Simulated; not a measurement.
# CH2Al (quartet): PBE, BLYP, r2SCAN, B97M-V, PBE0, B3LYP over vertical spin and charge gaps, def2-QZVPP

Aim: run CH2Al (quartet) with these functionals over vertical spin and charge gaps, and hold them against the top wave-function level at the same points.

Method: def2-QZVPP, all electrons in the functionals; program: unnamed code, Gaussian basis.

The runs, in order: PBE, BLYP, r2SCAN, B97M-V, PBE0, B3LYP, at charge 0, quartet; charge 0, doublet; charge 0, sextet; charge 1, triplet; charge 1, quintet.

### Step 1. What is computed

The geometry is a PBE0/def2-TZVP stationary point (not a proven minimum).

4 atoms, charge 0, spin multiplicity 4.

Atoms are counted from 1 here; the program's logs count them from 0.

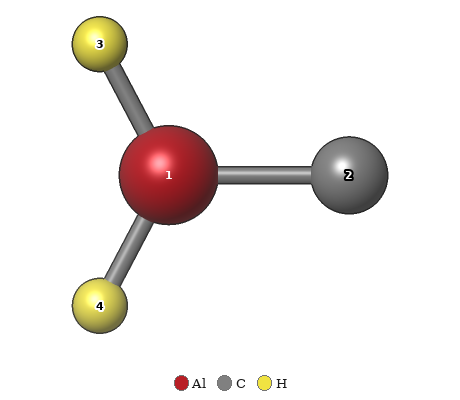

The geometry (aluminium red, carbon grey, hydrogen yellow); atoms are numbered from 1 in the order of the file.

Geometry (Å):

```
Al    0.0000    0.0000    0.5276
C     0.0000    0.0000   -1.3972
H     0.0000    1.3990    1.2626
H     0.0000   -1.3990    1.2626
```

No dispersion term is added; B97M-V holds VV10 nonlocal correlation. B3LYP takes the VWN-RPA correlation.

The geometry shown and the zero of energy belong to the point charge 0, quartet. The yardstick, UCCSD(T), and other wave-function levels (R restricted, U unrestricted, valence and pair active spaces) come from earlier runs.

### Step 2. PBE, charge 0, quartet

Contents of in.yaml:

```yaml
crystal:
  periodic: [false, false, false]
  atoms:
    - {symbol: Al, position_ang: [0.000000, 0.000000, 0.527635]}
    - {symbol: C, position_ang: [0.000000, 0.000000, -1.397228]}
    - {symbol: H, position_ang: [0.000000, 1.398998, 1.262610]}
    - {symbol: H, position_ang: [0.000000, -1.398998, 1.262610]}
basis:
  gaussian: {orbitals: "def2-QZVPP.json"}
magnetization: {spin_polarized: true, initial_magnetization: 3}
hamiltonian: {xc: {name: PBE}}
output: {orbitals: {seedname: orbitals}}
```

Command:

```console
dft run in.yaml --threads 2 --pin off --events-out ev --progress --plain --max-ram 24576MiB --backend cuda --devices 0, --max-vram 18GiB
```

Log, cut to the lines that bear on the results:

```text
Functional definition: PBE
  name "PBE"
  cite "Perdew, Burke & Ernzerhof, Phys. Rev. Lett. 77, 3865 (1996) doi:10.1103/PhysRevLett.77.3865"
  parent pbe
[...]
645 factors; their error is unknown
[...]
mean field -7655.97339684 eV, -281.3518329289 hartree, gradient 3.9e-5 eV, S^2 3.752305; 0 other end points of the search recorded, 0 dependent functions left out
reference -7655.97344721 eV, -281.3518347796 hartree; 12, 9 occupied and 175, 178 virtual orbitals, 645 factors
Total energy: -7655.97344721 eV, -281.3518347796 hartree
```

Run time: 9.9 s. Hardware: 1 × H100 (card shared with other runs) with 2 threads of AMD EPYC 7R13, shared host; peak host memory 0.77 GiB.

From the report: ⟨S²⟩ of the determinant 3.752 (pure quartet: 3.75).

### Step 3. PBE, charge 0, doublet

Edit in.yaml of step 2 so:

```diff
@@ -9,3 +9,3 @@
   gaussian: {orbitals: "def2-QZVPP.json"}
-magnetization: {spin_polarized: true, initial_magnetization: 3}
+magnetization: {spin_polarized: true, initial_magnetization: 1}
 hamiltonian: {xc: {name: PBE}}
```

The command is unchanged.

Log, cut to the lines that bear on the results:

```text
Functional definition: PBE
  name "PBE"
  cite "Perdew, Burke & Ernzerhof, Phys. Rev. Lett. 77, 3865 (1996) doi:10.1103/PhysRevLett.77.3865"
  parent pbe
[...]
645 factors; their error is unknown
[...]
mean field -7655.60468780 eV, -281.3382831213 hartree, gradient 1.0e-5 eV, S^2 1.496277; 21 other end points of the search recorded, 0 dependent functions left out
reference -7655.60473767 eV, -281.3382849539 hartree; 11, 10 occupied and 176, 177 virtual orbitals, 645 factors
Total energy: -7655.60473767 eV, -281.3382849539 hartree
```

Wall time 12 s (1 × H100 (card shared with other runs) with 2 threads of AMD EPYC 7R13, shared host); peak host memory 0.8 GiB.

From the report: ⟨S²⟩ of the determinant 1.496 (pure doublet: 0.75). The determinant is far from a pure spin state, so its energy mixes those of several spin states (harmless only where they are near-degenerate, as at dissociation).

From charge 0, quartet: +35.6 kJ/mol.

### Step 4. PBE, charge 0, sextet

Edit in.yaml of step 3 so:

```diff
@@ -9,3 +9,3 @@
   gaussian: {orbitals: "def2-QZVPP.json"}
-magnetization: {spin_polarized: true, initial_magnetization: 1}
+magnetization: {spin_polarized: true, initial_magnetization: 5}
 hamiltonian: {xc: {name: PBE}}
```

Same command.

Log, cut to the lines that bear on the results:

```text
Functional definition: PBE
  name "PBE"
  cite "Perdew, Burke & Ernzerhof, Phys. Rev. Lett. 77, 3865 (1996) doi:10.1103/PhysRevLett.77.3865"
  parent pbe
[...]
645 factors; their error is unknown
[...]
mean field -7650.60999725 eV, -281.1547316292 hartree, gradient 2.4e-5 eV, S^2 8.755465; 2 other end points of the search recorded, 0 dependent functions left out
reference -7650.61005476 eV, -281.1547337426 hartree; 13, 8 occupied and 174, 179 virtual orbitals, 645 factors
Total energy: -7650.61005476 eV, -281.1547337426 hartree
```

It took 11 s on 1 × H100 (card shared with other runs) with 2 threads of AMD EPYC 7R13, shared host; peak host memory 0.79 GiB.

From the report: ⟨S²⟩ of the determinant 8.755 (pure sextet: 8.75).

From charge 0, quartet: +517.5 kJ/mol.

### Step 5. PBE, charge 1, triplet

Edit in.yaml of step 4 so:

```diff
@@ -9,3 +9,4 @@
   gaussian: {orbitals: "def2-QZVPP.json"}
-magnetization: {spin_polarized: true, initial_magnetization: 5}
+total_charge: 1
+magnetization: {spin_polarized: true, initial_magnetization: 2}
 hamiltonian: {xc: {name: PBE}}
```

Launched as before.

Log, cut to the lines that bear on the results:

```text
Functional definition: PBE
  name "PBE"
  cite "Perdew, Burke & Ernzerhof, Phys. Rev. Lett. 77, 3865 (1996) doi:10.1103/PhysRevLett.77.3865"
  parent pbe
[...]
645 factors; their error is unknown
[...]
mean field -7646.49353882 eV, -281.0034545720 hartree, gradient 2.5e-5 eV, S^2 2.125169; 7 other end points of the search recorded, 0 dependent functions left out
reference -7646.49358478 eV, -281.0034562613 hartree; 11, 9 occupied and 176, 178 virtual orbitals, 645 factors
Total energy: -7646.49358478 eV, -281.0034562613 hartree
```

It took 4.9 s on 1 × H100 (card shared with other runs) with 2 threads of AMD EPYC 7R13, shared host; peak host memory 0.8 GiB.

From the report: ⟨S²⟩ of the determinant 2.125 (pure triplet: 2.00).

From charge 0, quartet: +914.7 kJ/mol.

### Step 6. PBE, charge 1, quintet

Edit in.yaml of step 5 so:

```diff
@@ -10,3 +10,3 @@
 total_charge: 1
-magnetization: {spin_polarized: true, initial_magnetization: 2}
+magnetization: {spin_polarized: true, initial_magnetization: 4}
 hamiltonian: {xc: {name: PBE}}
```

Same command.

Log, cut to the lines that bear on the results:

```text
Functional definition: PBE
  name "PBE"
  cite "Perdew, Burke & Ernzerhof, Phys. Rev. Lett. 77, 3865 (1996) doi:10.1103/PhysRevLett.77.3865"
  parent pbe
[...]
645 factors; their error is unknown
[...]
mean field -7644.80693195 eV, -280.9414729128 hartree, gradient 3.1e-5 eV, S^2 6.010711; 2 other end points of the search recorded, 0 dependent functions left out
reference -7644.80697779 eV, -280.9414745976 hartree; 12, 8 occupied and 175, 179 virtual orbitals, 645 factors
Total energy: -7644.80697779 eV, -280.9414745976 hartree
```

It took 6.5 s on 1 × H100 (card shared with other runs) with 2 threads of AMD EPYC 7R13, shared host; peak host memory 0.79 GiB.

From the report: ⟨S²⟩ of the determinant 6.011 (pure quintet: 6.00).

From charge 0, quartet: +1077.4 kJ/mol.

### Step 7. BLYP, charge 0, quartet

Edit in.yaml of step 6 so:

```diff
@@ -9,5 +9,3 @@
   gaussian: {orbitals: "def2-QZVPP.json"}
-total_charge: 1
-magnetization: {spin_polarized: true, initial_magnetization: 4}
-hamiltonian: {xc: {name: PBE}}
-output: {orbitals: {seedname: orbitals}}
+magnetization: {spin_polarized: true, initial_magnetization: 3}
+hamiltonian: {xc: {name: BLYP}}
```

Same command.

Log, cut to the lines that bear on the results:

```text
Functional definition: BLYP
  name "BLYP"
  cite "Becke, Phys. Rev. A 38, 3098 (1988) doi:10.1103/PhysRevA.38.3098"
  cite "Lee, Yang & Parr, Phys. Rev. B 37, 785 (1988) doi:10.1103/PhysRevB.37.785"
[...]
645 factors; their error is unknown
[...]
mean field -7661.00667339 eV, -281.5368024304 hartree, gradient 8.4e-6 eV, S^2 3.752979; 0 other end points of the search recorded, 0 dependent functions left out
reference -7661.00699694 eV, -281.5368143205 hartree; 12, 9 occupied and 175, 178 virtual orbitals, 645 factors
Total energy: -7661.00699694 eV, -281.5368143205 hartree
```

Wall time 7.5 s (1 × H100 (card shared with other runs) with 2 threads of AMD EPYC 7R13, shared host); peak host memory 0.78 GiB.

From the report: ⟨S²⟩ of the determinant 3.753 (pure quartet: 3.75).

### Step 8. BLYP, charge 0, doublet

Edit in.yaml of step 7 so:

```diff
@@ -9,3 +9,3 @@
   gaussian: {orbitals: "def2-QZVPP.json"}
-magnetization: {spin_polarized: true, initial_magnetization: 3}
+magnetization: {spin_polarized: true, initial_magnetization: 1}
 hamiltonian: {xc: {name: BLYP}}
```

Same command.

Log, cut to the lines that bear on the results:

```text
Functional definition: BLYP
  name "BLYP"
  cite "Becke, Phys. Rev. A 38, 3098 (1988) doi:10.1103/PhysRevA.38.3098"
  cite "Lee, Yang & Parr, Phys. Rev. B 37, 785 (1988) doi:10.1103/PhysRevB.37.785"
[...]
645 factors; their error is unknown
[...]
mean field -7660.79716953 eV, -281.5291033054 hartree, gradient 8.4e-6 eV, S^2 1.443442; 22 other end points of the search recorded, 0 dependent functions left out
reference -7660.79749671 eV, -281.5291153292 hartree; 11, 10 occupied and 176, 177 virtual orbitals, 645 factors
Total energy: -7660.79749671 eV, -281.5291153292 hartree
```

Run time: 27 s. Hardware: 1 × H100 (card shared with other runs) with 2 threads of AMD EPYC 7R13, shared host; peak host memory 0.8 GiB.

From the report: ⟨S²⟩ of the determinant 1.443 (pure doublet: 0.75). The determinant is far from a pure spin state, so its energy mixes those of several spin states (harmless only where they are near-degenerate, as at dissociation).

From charge 0, quartet: +20.2 kJ/mol.

### Step 9. BLYP, charge 0, sextet

Edit in.yaml of step 8 so:

```diff
@@ -9,3 +9,3 @@
   gaussian: {orbitals: "def2-QZVPP.json"}
-magnetization: {spin_polarized: true, initial_magnetization: 1}
+magnetization: {spin_polarized: true, initial_magnetization: 5}
 hamiltonian: {xc: {name: BLYP}}
```

The command is unchanged.

Log, cut to the lines that bear on the results:

```text
Functional definition: BLYP
  name "BLYP"
  cite "Becke, Phys. Rev. A 38, 3098 (1988) doi:10.1103/PhysRevA.38.3098"
  cite "Lee, Yang & Parr, Phys. Rev. B 37, 785 (1988) doi:10.1103/PhysRevB.37.785"
[...]
645 factors; their error is unknown
[...]
mean field -7655.43022820 eV, -281.3318718493 hartree, gradient 3.0e-5 eV, S^2 8.756903; 2 other end points of the search recorded, 0 dependent functions left out
reference -7655.43055079 eV, -281.3318837044 hartree; 13, 8 occupied and 174, 179 virtual orbitals, 645 factors
Total energy: -7655.43055079 eV, -281.3318837044 hartree
```

It took 12 s on 1 × H100 (card shared with other runs) with 2 threads of AMD EPYC 7R13, shared host; peak host memory 0.79 GiB.

From the report: ⟨S²⟩ of the determinant 8.757 (pure sextet: 8.75).

From charge 0, quartet: +538.0 kJ/mol.

### Step 10. BLYP, charge 1, triplet

Edit in.yaml of step 9 so:

```diff
@@ -9,3 +9,4 @@
   gaussian: {orbitals: "def2-QZVPP.json"}
-magnetization: {spin_polarized: true, initial_magnetization: 5}
+total_charge: 1
+magnetization: {spin_polarized: true, initial_magnetization: 2}
 hamiltonian: {xc: {name: BLYP}}
```

The command is unchanged.

Log, cut to the lines that bear on the results:

```text
Functional definition: BLYP
  name "BLYP"
  cite "Becke, Phys. Rev. A 38, 3098 (1988) doi:10.1103/PhysRevA.38.3098"
  cite "Lee, Yang & Parr, Phys. Rev. B 37, 785 (1988) doi:10.1103/PhysRevB.37.785"
[...]
645 factors; their error is unknown
[...]
mean field -7651.74845759 eV, -281.1965692749 hartree, gradient 1.6e-5 eV, S^2 2.070820; 7 other end points of the search recorded, 0 dependent functions left out
reference -7651.74877177 eV, -281.1965808209 hartree; 11, 9 occupied and 176, 178 virtual orbitals, 645 factors
Total energy: -7651.74877177 eV, -281.1965808209 hartree
```

It took 6 s on 1 × H100 (card shared with other runs) with 2 threads of AMD EPYC 7R13, shared host; peak host memory 0.78 GiB.

From the report: ⟨S²⟩ of the determinant 2.071 (pure triplet: 2.00).

From charge 0, quartet: +893.3 kJ/mol.

### Step 11. BLYP, charge 1, quintet

Edit in.yaml of step 10 so:

```diff
@@ -10,3 +10,3 @@
 total_charge: 1
-magnetization: {spin_polarized: true, initial_magnetization: 2}
+magnetization: {spin_polarized: true, initial_magnetization: 4}
 hamiltonian: {xc: {name: BLYP}}
```

Launched as before.

Log, cut to the lines that bear on the results:

```text
Functional definition: BLYP
  name "BLYP"
  cite "Becke, Phys. Rev. A 38, 3098 (1988) doi:10.1103/PhysRevA.38.3098"
  cite "Lee, Yang & Parr, Phys. Rev. B 37, 785 (1988) doi:10.1103/PhysRevB.37.785"
[...]
645 factors; their error is unknown
[...]
mean field -7649.88831546 eV, -281.1282103126 hartree, gradient 8.0e-6 eV, S^2 6.011193; 2 other end points of the search recorded, 0 dependent functions left out
reference -7649.88861524 eV, -281.1282213295 hartree; 12, 8 occupied and 175, 179 virtual orbitals, 645 factors
Total energy: -7649.88861524 eV, -281.1282213295 hartree
```

Wall time 5.5 s (1 × H100 (card shared with other runs) with 2 threads of AMD EPYC 7R13, shared host); peak host memory 0.79 GiB.

From the report: ⟨S²⟩ of the determinant 6.011 (pure quintet: 6.00).

From charge 0, quartet: +1072.8 kJ/mol.

### Step 12. r2SCAN, charge 0, quartet

Edit in.yaml of step 11 so:

```diff
@@ -9,4 +9,3 @@
   gaussian: {orbitals: "def2-QZVPP.json"}
-total_charge: 1
-magnetization: {spin_polarized: true, initial_magnetization: 4}
-hamiltonian: {xc: {name: BLYP}}
+magnetization: {spin_polarized: true, initial_magnetization: 3}
+hamiltonian: {xc: {name: r2SCAN}}
```

Launched as before.

Log, cut to the lines that bear on the results:

```text
Functional definition: r2SCAN
  name "r2SCAN"
  cite "Furness, Kaplan, Ning, Perdew & Sun, J. Phys. Chem. Lett. 11, 8208 (2020) doi:10.1021/acs.jpclett.0c02405"
  cite "Furness, Kaplan, Ning, Perdew & Sun, J. Phys. Chem. Lett. 11, 9248 (2020) doi:10.1021/acs.jpclett.0c03077"
  parent r2scan
[...]
645 factors; their error is unknown
[...]
mean field -7660.13730691 eV, -281.5048538012 hartree, gradient 6.0e-5 eV, S^2 3.754069; 0 other end points of the search recorded, 0 dependent functions left out
reference -7660.13732618 eV, -281.5048545094 hartree; 12, 9 occupied and 175, 178 virtual orbitals, 645 factors
Total energy: -7660.13732618 eV, -281.5048545094 hartree
```

Run time: 8 s. Hardware: 1 × H100 (card shared with other runs) with 2 threads of AMD EPYC 7R13, shared host; peak host memory 0.81 GiB.

From the report: ⟨S²⟩ of the determinant 3.754 (pure quartet: 3.75).

(Continued in part 2 of 3.)
